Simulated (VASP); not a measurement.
# Run report: MnF2, geometry relaxation (part 1 of 3)

- system: MnF2 (6 atoms in the cell)
- method: Kohn-Sham DFT of a periodic cell, r2SCAN, VASP PAW PBE potentials, recommended, spin-polarised (VASP 6.6.1)

The structure derives from an entry of the Crystallography Open Database.

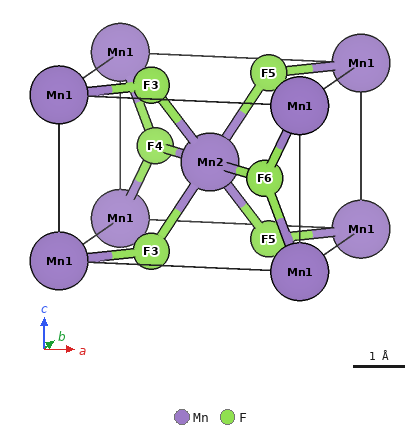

**Figure 1.** The starting structure (ball-and-stick view of the cell of the calculation, seen slightly off an axis; atoms are numbered from 1 in the order of the input). Near neighbours in the crystal (not all of them lie inside the picture): Mn has 6 F at 2.10 to 2.13 Å; F has 3 Mn at 2.10 to 2.13 Å.

**Results in brief**

- outcome: converged
- space group (tolerance 0.01 Å): P4₂/mnm (136)
- electrons treated: 54
- free energy: −59.4502 eV
- Fermi energy: 2.428 eV
- gap on the k-point mesh: 3.01 eV
- net moment of the cell: 0.00 μB
- pressure: 0.03 GPa
- final volume: 77.98 Å³
- largest force (length of the vector) at the end: under 0.001 eV/Å
- final cell: a = 4.860 Å, b = 4.860 Å, c = 3.302 Å, α = 90.00°, β = 90.00°, γ = 90.00°
- hardware: 2 threads of Intel Xeon (Granite Rapids), 360 GiB of memory available, shared host
- wall time: 12 min (CPU time 24 min)
- peak memory: 0.39 GiB

Semilocal DFT without U tends to delocalise the d electrons of such compounds and to underestimate the gap.

**INCAR**
```
SYSTEM = MnF2
PREC = Accurate ; ENCUT = 600
EDIFF = 1E-6 ; ISMEAR = 0
SIGMA = 0.03 ; LREAL = .FALSE.
LASPH = .TRUE. ; NELM = 150
ALGO = Normal ; ISIF = 3
LWAVE = .FALSE. ; LCHARG = .FALSE.
ISPIN = 2 ; MAGMOM = 5 -5 0 0 0 0
LORBIT = 11 ; LMAXMIX = 4
METAGGA = R2SCAN ; LMIXTAU = .TRUE.
IBRION = 2 ; NSW = 90
EDIFFG = -0.01 ; AMIX = 0.2
BMIX = 1E-4 ; AMIX_MAG = 0.8
BMIX_MAG = 1E-4 ; KPAR = 2
```

**KPOINTS**
```
regular mesh
0
G
  6 6 8
  0 0 0
```

**POSCAR**
```
MnF2
1.0
    4.8738000000      0.0000000000      0.0000000000
    0.0000000000      4.8738000000      0.0000000000
    0.0000000000      0.0000000000      3.3107000000
Mn F
2 4
Direct
    0.0000000000      0.0000000000      0.0000000000
    0.5000000000      0.5000000000      0.5000000000
    0.3053000000      0.3053000000      0.0000000000
    0.1947000000      0.8053000000      0.5000000000
    0.6947000000      0.6947000000      0.0000000000
    0.8053000000      0.1947000000      0.5000000000
```

Launch command:
```bash
cat potpaw_PBE.64/Mn_pv/POTCAR potpaw_PBE.64/F/POTCAR > POTCAR
mpirun -np 2 vasp_std > vasp.out
```

**OSZICAR**
```
N       E                     dE             d eps       ncg     rms          rms(c)
DAV:   1     0.756160722190E+03    0.75616E+03   -0.34246E+04  6464   0.214E+03
DAV:   2     0.791853453609E+01   -0.74824E+03   -0.72637E+03  7112   0.597E+02
DAV:   3    -0.741868883544E+02   -0.82105E+02   -0.81026E+02  7392   0.203E+02
DAV:   4    -0.763638406536E+02   -0.21770E+01   -0.21688E+01  7608   0.342E+01
DAV:   5    -0.764004448026E+02   -0.36604E-01   -0.36600E-01  7008   0.500E+00    0.190E+01
DAV:   6    -0.599794924945E+02    0.16421E+02   -0.88053E+00  8040   0.258E+01    0.190E+01
DAV:   7    -0.593798773913E+02    0.59962E+00   -0.43246E+00  8040   0.152E+01    0.149E+01
DAV:   8    -0.594516943992E+02   -0.71817E-01   -0.58370E-01  6792   0.542E+00    0.102E+01
DAV:   9    -0.594639635143E+02   -0.12269E-01   -0.12636E-01  7144   0.398E+00    0.692E-01
DAV:  10    -0.594459160131E+02    0.18048E-01   -0.36129E-02  8408   0.224E+00    0.289E-01
DAV:  11    -0.594470688777E+02   -0.11529E-02   -0.35573E-03  7488   0.469E-01    0.222E-01
DAV:  12    -0.594476391290E+02   -0.57025E-03   -0.65647E-03  7272   0.552E-01    0.157E-01
DAV:  13    -0.594474028118E+02    0.23632E-03   -0.65823E-04  7528   0.220E-01    0.793E-02
DAV:  14    -0.594473672751E+02    0.35537E-04   -0.39374E-04  7184   0.118E-01    0.470E-02
DAV:  15    -0.594473825517E+02   -0.15277E-04   -0.55843E-06  7488   0.247E-02    0.108E-02
DAV:  16    -0.594473819618E+02    0.58997E-06   -0.56149E-07  4016   0.721E-03
   1 F= -.59447382E+02 E0= -.59447382E+02  d E =-.594474E+02  mag=     0.0000
       N       E                     dE             d eps       ncg     rms          rms(c)
DAV:   1    -0.595007444349E+02   -0.53362E-01   -0.14457E+00  7176   0.114E+01    0.199E+00
DAV:   2    -0.594690705076E+02    0.31674E-01   -0.54946E-02  7128   0.191E+00    0.109E+00
DAV:   3    -0.594512033869E+02    0.17867E-01   -0.55897E-02  7416   0.181E+00    0.612E-01
DAV:   4    -0.594503251206E+02    0.87827E-03   -0.44800E-03  7832   0.667E-01    0.368E-01
DAV:   5    -0.594499707623E+02    0.35436E-03   -0.65083E-04  7792   0.196E-01    0.285E-01
DAV:   6    -0.594495725813E+02    0.39818E-03   -0.22185E-04  6880   0.134E-01    0.194E-02
DAV:   7    -0.594495758020E+02   -0.32207E-05   -0.14533E-05  7080   0.396E-02    0.100E-02
DAV:   8    -0.594495735780E+02    0.22240E-05   -0.17951E-06  5488   0.127E-02    0.718E-03
DAV:   9    -0.594495685945E+02    0.49835E-05   -0.29220E-06  5328   0.117E-02    0.433E-03
DAV:  10    -0.594495662349E+02    0.23597E-05   -0.36845E-07  3624   0.471E-03    0.145E-03
DAV:  11    -0.594495667544E+02   -0.51955E-06   -0.15717E-07  3408   0.393E-03
   2 F= -.59449567E+02 E0= -.59449567E+02  d E =-.218479E-02  mag=    -0.0000
       N       E                     dE             d eps       ncg     rms          rms(c)
DAV:   1    -0.594495849877E+02   -0.18753E-04   -0.47154E-04  7224   0.207E-01    0.358E-02
DAV:   2    -0.594495773315E+02    0.76563E-05   -0.17603E-05  7224   0.343E-02    0.196E-02
DAV:   3    -0.594495663075E+02    0.11024E-04   -0.17808E-05  7456   0.323E-02    0.111E-02
DAV:   4    -0.594495608502E+02    0.54573E-05   -0.14119E-06  5808   0.121E-02    0.663E-03
DAV:   5    -0.594495606763E+02    0.17386E-06   -0.28923E-07  3432   0.446E-03
   3 F= -.59449561E+02 E0= -.59449561E+02  d E =-.217871E-02  mag=     0.0000
       N       E                     dE             d eps       ncg     rms          rms(c)
DAV:   1    -0.594496055544E+02   -0.44704E-04   -0.25685E-01  6400   0.339E+00    0.113E-01
DAV:   2    -0.594500741213E+02   -0.46857E-03   -0.61212E-03  7120   0.506E-01    0.765E-02
DAV:   3    -0.594500264762E+02    0.47645E-04   -0.63323E-05  7048   0.565E-02    0.577E-02
DAV:   4    -0.594499999091E+02    0.26567E-04   -0.43496E-05  7584   0.587E-02    0.265E-02
DAV:   5    -0.594499985850E+02    0.13241E-05   -0.15637E-05  7456   0.302E-02    0.127E-02
DAV:   6    -0.594500024351E+02   -0.38501E-05   -0.32369E-06  6088   0.136E-02    0.728E-03
DAV:   7    -0.594500056684E+02   -0.32333E-05   -0.23035E-07  3416   0.473E-03    0.240E-03
DAV:   8    -0.594500060545E+02   -0.38617E-06   -0.93176E-08  3344   0.275E-03
   4 F= -.59450006E+02 E0= -.59450006E+02  d E =-.445378E-03  mag=     0.0000
       N       E                     dE             d eps       ncg     rms          rms(c)
DAV:   1    -0.594496565556E+02    0.34911E-03   -0.33367E-01  6400   0.386E+00    0.129E-01
DAV:   2    -0.594502663304E+02   -0.60977E-03   -0.79635E-03  7144   0.577E-01    0.872E-02
DAV:   3    -0.594502049830E+02    0.61347E-04   -0.82473E-05  7000   0.643E-02    0.657E-02
DAV:   4    -0.594501731125E+02    0.31871E-04   -0.56689E-05  7600   0.665E-02    0.300E-02
DAV:   5    -0.594501726391E+02    0.47332E-06   -0.19991E-05  7472   0.341E-02    0.144E-02
DAV:   6    -0.594501772794E+02   -0.46403E-05   -0.41849E-06  6320   0.153E-02    0.818E-03
DAV:   7    -0.594501811785E+02   -0.38991E-05   -0.28825E-07  3392   0.531E-03    0.273E-03
DAV:   8    -0.594501816899E+02   -0.51137E-06   -0.11669E-07  3296   0.309E-03
   5 F= -.59450182E+02 E0= -.59450182E+02  d E =-.621014E-03  mag=    -0.0000
```

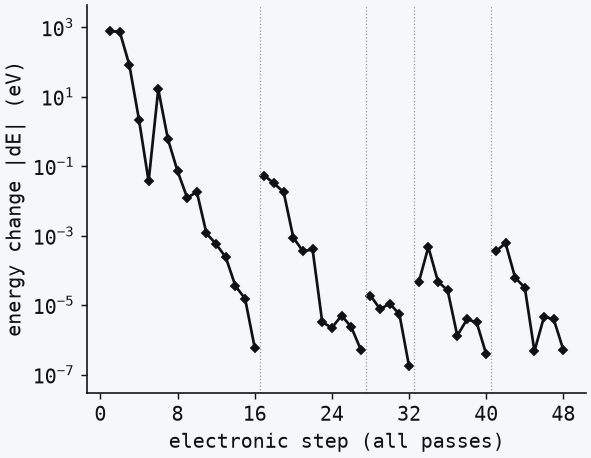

**Figure 2.** Convergence of the self-consistent field: energy change |dE| against the electronic step. Each stretch between dotted lines is the SCF of one geometry step of a relaxation. The 5 ionic steps take 5 to 16 electronic steps each. The density is held fixed in the first few steps, and dE rises again when its update begins.

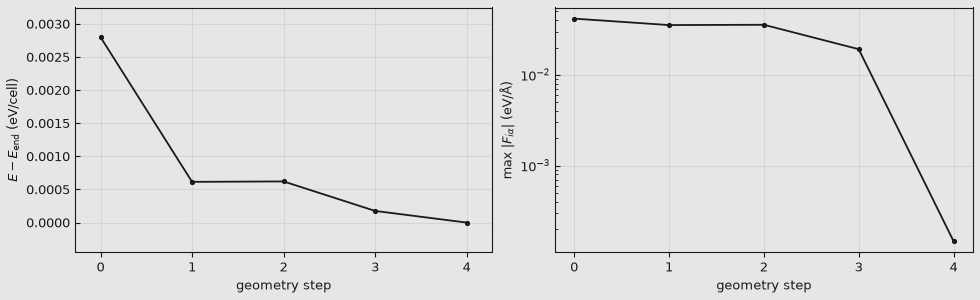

**Figure 3.** Progress of the relaxation, step by step (steps are counted from 0). After 4 geometry steps the energy has fallen by 2.8 meV per cell of the calculation. Largest force component: 0.042 eV/Å at the start, 0.00015 eV/Å at the end. The largest moves relative to the cell, 0.009 Å, are those of F3, F4, F5 and F6. Mn stays in place. The volume changes by −0.8 %, with a = b 4.874 → 4.860 Å (−0.3 %), c 3.311 → 3.302 Å (−0.3 %). Among the contacts that change: Mn1–F3 2.104 → 2.089 Å. The space group stays P4_2/mnm (No. 136). (Atoms are counted from 1 in the order of the input.)

**Parts of OUTCAR**
```
SYSTEM = MnF2
   PREC = Accurate
   ENCUT = 600
   EDIFF = 1E-6
   ISMEAR = 0
   LREAL = .FALSE.
   LASPH = .TRUE.
   NELM = 150
   ISIF = 3
   ISPIN = 2
   LORBIT = 11
   METAGGA = R2SCAN
   IBRION = 2
   NSW = 90
   EDIFFG = -0.01
   AMIX = 0.2
   AMIX_MAG = 0.8

 ion  position               nearest neighbor table
   1  0.000  0.000  0.000-   3 2.10   5 2.10   4 2.13   6 2.13   4 2.13   6 2.13
   2  0.500  0.500  0.500-   4 2.10   6 2.10   5 2.13   3 2.13   3 2.13   5 2.13
   3  0.305  0.305  0.000-   1 2.10   2 2.13   2 2.13
   4  0.195  0.805  0.500-   2 2.10   1 2.13   1 2.13
   5  0.695  0.695  0.000-   1 2.10   2 2.13   2 2.13
   6  0.805  0.195  0.500-   2 2.10   1 2.13   1 2.13

  LATTYP: Found a simple tetragonal cell.
 ALAT       =     4.8738000000
 C/A-ratio  =     0.6792851574

  Lattice vectors:

 A1 = (   4.8738000000,   0.0000000000,   0.0000000000)
 A2 = (   0.0000000000,   4.8738000000,   0.0000000000)
 A3 = (   0.0000000000,   0.0000000000,   3.3107000000)

Analysis of symmetry for initial positions (statically):
=====================================================================
 Subroutine PRICEL returns:
 Original cell was already a primitive cell.

 Routine SETGRP: Setting up the symmetry group for a
 simple tetragonal supercell.

 Subroutine GETGRP returns: Found 16 space group operations
 (whereof  8 operations were pure point group operations)
 out of a pool of 16 trial point group operations.

The static configuration has the point symmetry D_2h.
 The point group associated with its full space group is D_4h.

Analysis of symmetry for dynamics (positions and initial velocities):
=====================================================================
 Subroutine PRICEL returns:
 Original cell was already a primitive cell.

 Routine SETGRP: Setting up the symmetry group for a
 simple tetragonal supercell.

 Subroutine GETGRP returns: Found 16 space group operations
 (whereof  8 operations were pure point group operations)
 out of a pool of 16 trial point group operations.

The dynamic configuration has the point symmetry D_2h.
 The point group associated with its full space group is D_4h.

Analysis of structural, dynamic, and magnetic symmetry:
=====================================================================
 Subroutine PRICEL returns:
 Original cell was already a primitive cell.

 Routine SETGRP: Setting up the symmetry group for a
 simple tetragonal supercell.

 Subroutine GETGRP returns: Found 16 space group operations
 (whereof  8 operations were pure point group operations)
 out of a pool of 16 trial point group operations.

The overall configuration has the point symmetry D_2h.
 The point group associated with its full space group is D_4h.

 Subroutine INISYM returns: Found 16 space group operations
 (whereof  8 operations are pure point group operations),
 and found     1 'primitive' translations

----------------------------------------------------------------------------------------

                                     Primitive cell

  volume of cell :      78.6421

  direct lattice vectors                    reciprocal lattice vectors
     4.873800000  0.000000000  0.000000000     0.205178711  0.000000000  0.000000000
     0.000000000  4.873800000  0.000000000     0.000000000  0.205178711  0.000000000
     0.000000000  0.000000000  3.310700000     0.000000000  0.000000000  0.302050926

  length of vectors
     4.873800000  4.873800000  3.310700000     0.205178711  0.205178711  0.302050926

  position of ions in fractional coordinates (direct lattice)
     0.000000000  0.000000000  0.000000000
     0.500000000  0.500000000  0.500000000
     0.305300000  0.305300000  0.000000000
     0.194700000  0.805300000  0.500000000
     0.694700000  0.694700000  0.000000000
     0.805300000  0.194700000  0.500000000

  ion indices of the primitive-cell ions
   primitive index   ion index
                 1           1
                 2           2
                 3           3
                 4           4
                 5           5
                 6           6

----------------------------------------------------------------------------------------

 KPOINTS: regular mesh

Automatic generation of k-mesh.
 Grid dimensions read from file:
 generate k-points for:    6    6    8

 Generating k-lattice:

  Cartesian coordinates                     Fractional coordinates (reciprocal lattice)
     0.034196452  0.000000000  0.000000000     0.166666667  0.000000000  0.000000000
     0.000000000  0.034196452  0.000000000     0.000000000  0.166666667  0.000000000
     0.000000000  0.000000000  0.037756366     0.000000000  0.000000000  0.125000000

  Length of vectors
     0.034196452  0.034196452  0.037756366

  Shift w.r.t. Gamma in fractional coordinates (k-lattice)
     0.000000000  0.000000000  0.000000000

 Subroutine IBZKPT returns following result:
 ===========================================

 Found     50 irreducible k-points:

 Following reciprocal coordinates:
            Coordinates               Weight
  0.000000  0.000000  0.000000      1.000000
  0.166667  0.000000  0.000000      4.000000
  0.333333  0.000000  0.000000      4.000000
  0.500000  0.000000  0.000000      2.000000
  0.166667  0.166667  0.000000      4.000000
  0.333333  0.166667  0.000000      8.000000
  0.500000  0.166667  0.000000      4.000000
  0.333333  0.333333  0.000000      4.000000
  0.500000  0.333333  0.000000      4.000000
  0.500000  0.500000  0.000000      1.000000
  0.000000  0.000000  0.125000      2.000000
  0.166667  0.000000  0.125000      8.000000
  0.333333  0.000000  0.125000      8.000000
  0.500000  0.000000  0.125000      4.000000
  0.166667  0.166667  0.125000      8.000000
  0.333333  0.166667  0.125000     16.000000
  0.500000  0.166667  0.125000      8.000000
  0.333333  0.333333  0.125000      8.000000
  0.500000  0.333333  0.125000      8.000000
  0.500000  0.500000  0.125000      2.000000
  0.000000  0.000000  0.250000      2.000000
  0.166667  0.000000  0.250000      8.000000
  0.333333  0.000000  0.250000      8.000000
  0.500000  0.000000  0.250000      4.000000
 [... further k-points ...]
```
